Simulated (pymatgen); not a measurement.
# What a change of the lattice constants does to the lines of Ca₂Mn₂O₅

Ca₂Mn₂O₅, orthorhombic, space group Pmn2₁ (No. 31); a = 8.305 Å, b = 5.427 Å and c = 5.289 Å (computed by DFT). Kinematic patterns for X-rays of 0.5 Å, computed for this cell and for copies with all axes scaled by −2.0 % and +0.5 %.

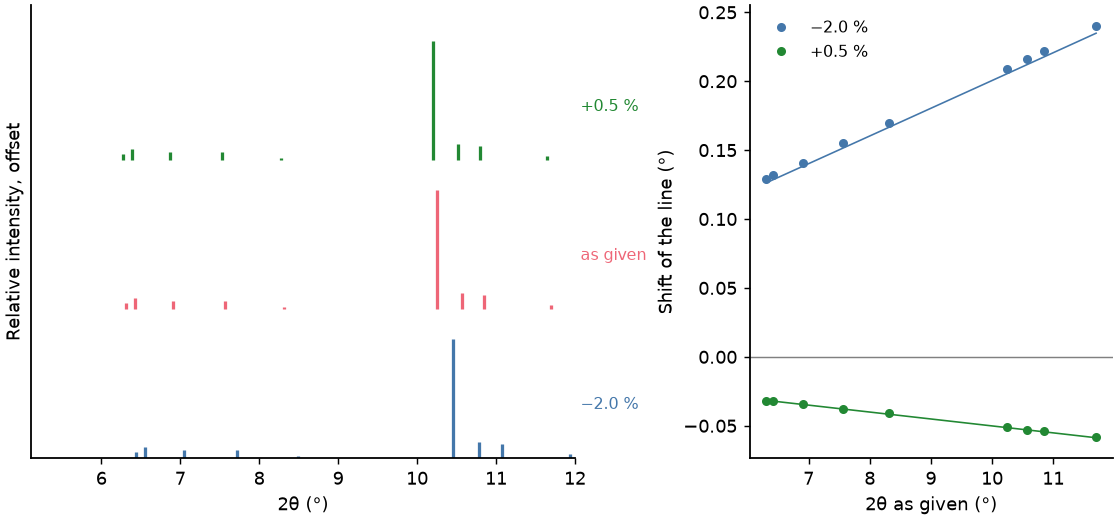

When every axis shrinks by 2.0 %, (110) at 6.31° moves by 0.13° and (301) at 11.70° by 0.24°. Differentiating Bragg's law gives Δ(2θ) = −2 tan θ · Δd/d (the curves on the right), so the same strain shifts lines at high angles most. That's why lattice constants are best taken from them. Whether Ca₂Mn₂O₅ takes this structure at room conditions isn't tested here.

Wall times of the underlying runs (pymatgen, X-ray powder pattern, Ca2Mn2O5): 3 runs, 1.4 s each, on 1 thread of Arm Neoverse V1, shared host.
